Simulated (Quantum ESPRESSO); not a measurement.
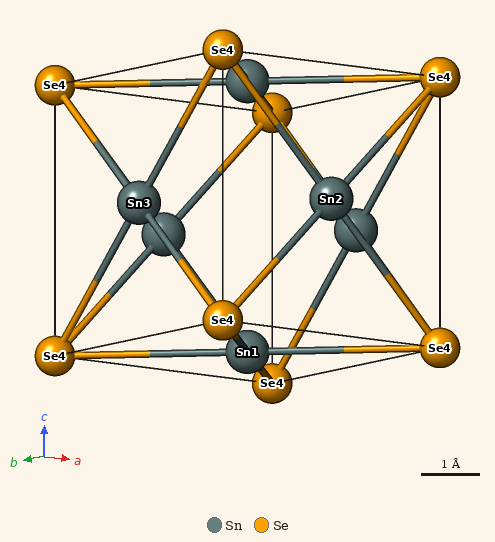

Fig. 1: The structure as given in the input (ball-and-stick view of the cell of the calculation, seen at an oblique angle; atoms are numbered from 1 in the order of the input). An atom can appear more than once, as a periodic image.

Sn3Se: band-structure run (part 1 of 2)

The run: band-structure run of Sn3Se (Pm-3m, 4 atoms in the cell). Method and program: Kohn-Sham DFT of a periodic cell, PBEsol, GBRV 1.5 PBEsol, no spin polarisation (Quantum ESPRESSO 7.5).

The structure derives from a Materials Project entry.

Input file
```
&CONTROL
  calculation = 'scf'
  prefix = 'pwscf'
  outdir = './tmp'
  pseudo_dir = './pseudo'
  tprnfor = .true.
  tstress = .true.
  disk_io = 'low'
/
&SYSTEM
  ibrav = 0
  nat = 4
  ntyp = 2
  ecutwfc = 68
  ecutrho = 544
  nbnd = 33
  occupations = 'smearing'
  smearing = 'fd'
  degauss = 0.00367493
/
&ELECTRONS
  conv_thr = 8d-10
  electron_maxstep = 120
  mixing_beta = 0.5
/
ATOMIC_SPECIES
Sn   118.7100 sn_pbesol_v1.4.uspp.F.UPF
Se    78.9710 se_pbesol_v1.uspp.F.UPF
CELL_PARAMETERS angstrom
   4.7418790000    0.0000000000    0.0000000000
   0.0000000000    4.7418790000    0.0000000000
   0.0000000000    0.0000000000    4.7418790000
ATOMIC_POSITIONS crystal
Sn     0.5000000000    0.5000000000    0.0000000000
Sn     0.5000000000    0.0000000000    0.5000000000
Sn     0.0000000000    0.5000000000    0.5000000000
Se     0.0000000000    0.0000000000    0.0000000000
K_POINTS automatic
6 6 6 0 0 0
```

File bands.in
```
&CONTROL
  calculation = 'bands'
  prefix = 'pwscf'
  outdir = './tmp'
  pseudo_dir = './pseudo'
  disk_io = 'low'
  verbosity = 'high'
/
&SYSTEM
  ibrav = 0
  nat = 4
  ntyp = 2
  ecutwfc = 68
  ecutrho = 544
  nbnd = 33
  occupations = 'smearing'
  smearing = 'fd'
  degauss = 0.00367493
/
&ELECTRONS
  conv_thr = 1d-08
  electron_maxstep = 120
  mixing_beta = 0.5
  diago_full_acc = .true.
  startingwfc = 'random'
/
ATOMIC_SPECIES
Sn   118.7100 sn_pbesol_v1.4.uspp.F.UPF
Se    78.9710 se_pbesol_v1.uspp.F.UPF
CELL_PARAMETERS angstrom
   4.7418790000    0.0000000000    0.0000000000
   0.0000000000    4.7418790000    0.0000000000
   0.0000000000    0.0000000000    4.7418790000
ATOMIC_POSITIONS crystal
Sn     0.5000000000    0.5000000000    0.0000000000
Sn     0.5000000000    0.0000000000    0.5000000000
Sn     0.0000000000    0.5000000000    0.5000000000
Se     0.0000000000    0.0000000000    0.0000000000
K_POINTS crystal
60
 0.0000000000  0.0000000000  0.0000000000 1
 0.0000000000  0.0714285714  0.0000000000 1
 0.0000000000  0.1428571429  0.0000000000 1
 0.0000000000  0.2142857143  0.0000000000 1
 0.0000000000  0.2857142857  0.0000000000 1
 0.0000000000  0.3571428571  0.0000000000 1
 0.0000000000  0.4285714286  0.0000000000 1
 0.0000000000  0.5000000000  0.0000000000 1
 0.0714285714  0.5000000000  0.0000000000 1
 0.1428571429  0.5000000000  0.0000000000 1
 0.2142857143  0.5000000000  0.0000000000 1
 0.2857142857  0.5000000000  0.0000000000 1
 0.3571428571  0.5000000000  0.0000000000 1
 0.4285714286  0.5000000000  0.0000000000 1
 0.5000000000  0.5000000000  0.0000000000 1
 0.4545454545  0.4545454545  0.0000000000 1
 0.4090909091  0.4090909091  0.0000000000 1
 0.3636363636  0.3636363636  0.0000000000 1
 0.3181818182  0.3181818182  0.0000000000 1
 0.2727272727  0.2727272727  0.0000000000 1
 0.2272727273  0.2272727273  0.0000000000 1
 0.1818181818  0.1818181818  0.0000000000 1
 0.1363636364  0.1363636364  0.0000000000 1
 0.0909090909  0.0909090909  0.0000000000 1
 0.0454545455  0.0454545455  0.0000000000 1
 0.0000000000  0.0000000000  0.0000000000 1
 0.0357142857  0.0357142857  0.0357142857 1
 0.0714285714  0.0714285714  0.0714285714 1
 0.1071428571  0.1071428571  0.1071428571 1
 0.1428571429  0.1428571429  0.1428571429 1
 0.1785714286  0.1785714286  0.1785714286 1
 0.2142857143  0.2142857143  0.2142857143 1
 0.2500000000  0.2500000000  0.2500000000 1
 0.2857142857  0.2857142857  0.2857142857 1
 0.3214285714  0.3214285714  0.3214285714 1
 0.3571428571  0.3571428571  0.3571428571 1
 0.3928571429  0.3928571429  0.3928571429 1
 0.4285714286  0.4285714286  0.4285714286 1
 0.4642857143  0.4642857143  0.4642857143 1
 0.5000000000  0.5000000000  0.5000000000 1
 0.4545454545  0.5000000000  0.4545454545 1
 0.4090909091  0.5000000000  0.4090909091 1
 0.3636363636  0.5000000000  0.3636363636 1
 0.3181818182  0.5000000000  0.3181818182 1
 0.2727272727  0.5000000000  0.2727272727 1
 0.2272727273  0.5000000000  0.2272727273 1
 0.1818181818  0.5000000000  0.1818181818 1
 0.1363636364  0.5000000000  0.1363636364 1
 0.0909090909  0.5000000000  0.0909090909 1
 0.0454545455  0.5000000000  0.0454545455 1
 0.0000000000  0.5000000000  0.0000000000 1
 0.5000000000  0.5000000000  0.0000000000 1
 0.5000000000  0.5000000000  0.0625000000 1
 0.5000000000  0.5000000000  0.1250000000 1
 0.5000000000  0.5000000000  0.1875000000 1
 0.5000000000  0.5000000000  0.2500000000 1
 0.5000000000  0.5000000000  0.3125000000 1
 0.5000000000  0.5000000000  0.3750000000 1
 0.5000000000  0.5000000000  0.4375000000 1
 0.5000000000  0.5000000000  0.5000000000 1
```

Run as:
```bash
OMP_NUM_THREADS=1 mpirun -n 2 pw.x -nk 2 -in pw.in > pw.out
OMP_NUM_THREADS=1 mpirun -n 2 pw.x -nk 2 -in bands.in > bands.out
```

What the program printed
```
This program is part of the open-source Quantum ESPRESSO suite
     for quantum simulation of materials; please cite
         "P. Giannozzi et al., J. Phys.:Condens. Matter 21 395502 (2009);
         "P. Giannozzi et al., J. Phys.:Condens. Matter 29 465901 (2017);
         "P. Giannozzi et al., J. Chem. Phys. 152 154105 (2020);
          URL
     in publications or presentations arising from this work. More details at

     Message from routine setup:
     using ibrav=0 with symmetry is DISCOURAGED, use correct ibrav instead

     K-points division:     npool     =       2
     Subspace diagonalization in iterative solution of the eigenvalue problem:
     a serial algorithm will be used

     G-vector sticks info
     --------------------
     sticks:   dense  smooth     PW     G-vecs:    dense   smooth      PW
     Sum        3489    1741    497               154275    54531    8385

     Using Slab Decomposition

     bravais-lattice index     =            0
     lattice parameter (alat)  =       8.9609  a.u.
     unit-cell volume          =     719.5285 (a.u.)^3
     number of atoms/cell      =            4
     number of atomic types    =            2
     number of electrons       =        48.00
     number of Kohn-Sham states=           33
     kinetic-energy cutoff     =      68.0000  Ry
     charge density cutoff     =     544.0000  Ry
     scf convergence threshold =      8.0E-10
     mixing beta               =       0.5000
     number of iterations used =            8  plain     mixing
     Exchange-correlation= SLA  PW   PSX  PSC
                           (   1   4  10   8   0   0   0)

     celldm(1)=   8.960853  celldm(2)=   0.000000  celldm(3)=   0.000000
     celldm(4)=   0.000000  celldm(5)=   0.000000  celldm(6)=   0.000000

     crystal axes: (cart. coord. in units of alat)
               a(1) = (   1.000000   0.000000   0.000000 )
               a(2) = (   0.000000   1.000000   0.000000 )
               a(3) = (   0.000000   0.000000   1.000000 )

     reciprocal axes: (cart. coord. in units 2 pi/alat)
               b(1) = (  1.000000  0.000000  0.000000 )
               b(2) = (  0.000000  1.000000  0.000000 )
               b(3) = (  0.000000  0.000000  1.000000 )

     PseudoPot. # 1 for Sn read from file:
     sn_pbesol_v1.4.uspp.F.UPF
     Pseudo is Ultrasoft + core correction, Zval = 14.0
     Generated by new atomic code, or converted to UPF format
     Using radial grid of  891 points,  6 beta functions with:
                l(1) =   0
                l(2) =   0
                l(3) =   1
                l(4) =   1
                l(5) =   2
                l(6) =   2
     Q(r) pseudized with  8 coefficients,  rinner =    1.350   1.350   1.350
                                                       1.350   1.350

     PseudoPot. # 2 for Se read from file:
     se_pbesol_v1.uspp.F.UPF
     Pseudo is Ultrasoft + core correction, Zval =  6.0
     Generated by new atomic code, or converted to UPF format
     Using radial grid of  877 points,  6 beta functions with:
                l(1) =   0
                l(2) =   0
                l(3) =   1
                l(4) =   1
                l(5) =   2
                l(6) =   2
     Q(r) pseudized with  8 coefficients,  rinner =    1.300   1.300   1.300
                                                       1.300   1.300

     atomic species   valence    mass     pseudopotential
     Sn               14.00   118.71000     Sn( 1.00)
     Se                6.00    78.97100     Se( 1.00)

     48 Sym. Ops., with inversion, found

   Cartesian axes

     site n.     atom                  positions (alat units)
         1        Sn     tau(   1) = (   0.5000000   0.5000000   0.0000000  )
         2        Sn     tau(   2) = (   0.5000000   0.0000000   0.5000000  )
         3        Sn     tau(   3) = (   0.0000000   0.5000000   0.5000000  )
         4        Se     tau(   4) = (   0.0000000   0.0000000   0.0000000  )

     number of k points=    20  Fermi-Dirac smearing, width (Ry)=  0.0037
                       cart. coord. in units 2pi/alat
        k(    1) = (   0.0000000   0.0000000   0.0000000), wk =   0.0092593
        k(    2) = (   0.0000000   0.0000000   0.1666667), wk =   0.0555556
        k(    3) = (   0.0000000   0.0000000   0.3333333), wk =   0.0555556
        k(    4) = (   0.0000000   0.0000000  -0.5000000), wk =   0.0277778
        k(    5) = (   0.0000000   0.1666667   0.1666667), wk =   0.1111111
        k(    6) = (   0.0000000   0.1666667   0.3333333), wk =   0.2222222
        k(    7) = (   0.0000000   0.1666667  -0.5000000), wk =   0.1111111
        k(    8) = (   0.0000000   0.3333333   0.3333333), wk =   0.1111111
        k(    9) = (   0.0000000   0.3333333  -0.5000000), wk =   0.1111111
        k(   10) = (   0.0000000  -0.5000000  -0.5000000), wk =   0.0277778
        k(   11) = (   0.1666667   0.1666667   0.1666667), wk =   0.0740741
        k(   12) = (   0.1666667   0.1666667   0.3333333), wk =   0.2222222
        k(   13) = (   0.1666667   0.1666667  -0.5000000), wk =   0.1111111
        k(   14) = (   0.1666667   0.3333333   0.3333333), wk =   0.2222222
        k(   15) = (   0.1666667   0.3333333  -0.5000000), wk =   0.2222222
        k(   16) = (   0.1666667  -0.5000000  -0.5000000), wk =   0.0555556
        k(   17) = (   0.3333333   0.3333333   0.3333333), wk =   0.0740741
        k(   18) = (   0.3333333   0.3333333  -0.5000000), wk =   0.1111111
        k(   19) = (   0.3333333  -0.5000000  -0.5000000), wk =   0.0555556
        k(   20) = (  -0.5000000  -0.5000000  -0.5000000), wk =   0.0092593

     Dense  grid:   154275 G-vectors     FFT dimensions: (  72,  72,  72)

     Smooth grid:    54531 G-vectors     FFT dimensions: (  48,  48,  48)

     Initial potential from superposition of free atoms

     starting charge      44.9998, renormalised to      48.0000
     Starting wfcs are   31 randomized atomic wfcs +    2 random wfcs

     Self-consistent Calculation

     iteration #  1     ecut=    68.00 Ry     beta= 0.50
     Davidson diagonalization with overlap
     ethr =  1.00E-02,  avg # of iterations =  6.3

     total energy              =    -519.50135876 Ry
     estimated scf accuracy    <       2.58260512 Ry

     iteration #  2     ecut=    68.00 Ry     beta= 0.50
     Davidson diagonalization with overlap
     ethr =  5.38E-03,  avg # of iterations =  2.0

     total energy              =    -519.91715780 Ry
     estimated scf accuracy    <       0.40227589 Ry

     iteration #  3     ecut=    68.00 Ry     beta= 0.50
     Davidson diagonalization with overlap
     ethr =  8.38E-04,  avg # of iterations =  2.6

     total energy              =    -520.03524050 Ry
     estimated scf accuracy    <       0.14108428 Ry

     iteration #  4     ecut=    68.00 Ry     beta= 0.50
     Davidson diagonalization with overlap
     ethr =  2.94E-04,  avg # of iterations =  2.9

     total energy              =    -520.05674226 Ry
     estimated scf accuracy    <       0.00351319 Ry

     iteration #  5     ecut=    68.00 Ry     beta= 0.50
     Davidson diagonalization with overlap
     ethr =  7.32E-06,  avg # of iterations =  9.4

     total energy              =    -520.05756161 Ry
     estimated scf accuracy    <       0.00065993 Ry

     iteration #  6     ecut=    68.00 Ry     beta= 0.50
     Davidson diagonalization with overlap
     ethr =  1.37E-06,  avg # of iterations =  3.8

     total energy              =    -520.05765577 Ry
     estimated scf accuracy    <       0.00001945 Ry

     iteration #  7     ecut=    68.00 Ry     beta= 0.50
     Davidson diagonalization with overlap
     ethr =  4.05E-08,  avg # of iterations =  6.8

     total energy              =    -520.05767779 Ry
     estimated scf accuracy    <       0.00000303 Ry

     iteration #  8     ecut=    68.00 Ry     beta= 0.50
     Davidson diagonalization with overlap
     ethr =  6.31E-09,  avg # of iterations =  4.3

     total energy              =    -520.05767942 Ry
     estimated scf accuracy    <       0.00000090 Ry

     iteration #  9     ecut=    68.00 Ry     beta= 0.50
     Davidson diagonalization with overlap
     ethr =  1.87E-09,  avg # of iterations =  3.5
```

The PBEsol band structure behind this (4 atoms in its input) took 5 min on 2 MPI ranks of Arm Neoverse V2. The host was shared with other jobs, which can slow a run.
